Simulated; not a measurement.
# How the atoms sit in Sr₂MnO₄

Sr₂MnO₄ (space group I4/mmm, No. 139), with a = 3.776 Å and c = 12.348 Å. The picture shows the structure after relaxing cell and atoms with PBEsol.

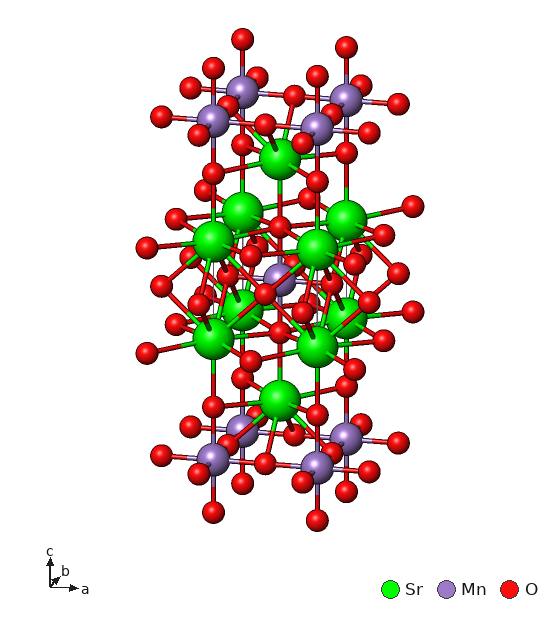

Atoms beyond the cell are drawn where they complete the neighbours of those inside.

Around each Sr lie nine O, one at 2.48 Å and eight at 2.59–2.67 Å. Each Mn has six O neighbours, 1.89–1.92 Å away, at the corners of an octahedron. The MnO₆ octahedra share corners with one another. Taken together, the bonds run through the whole crystal in three dimensions.

The conventional cell holds 2 formula units in 176.0 Å³, which makes a density of 5.55 g/cm³.

Run time: 2.2 min on 4 threads of Arm Neoverse V1, shared host (cell relaxation, PBEsol, spin-polarised, Sr2MnO4, 7 atoms, k-mesh 10×10×10, cutoff 420 eV).
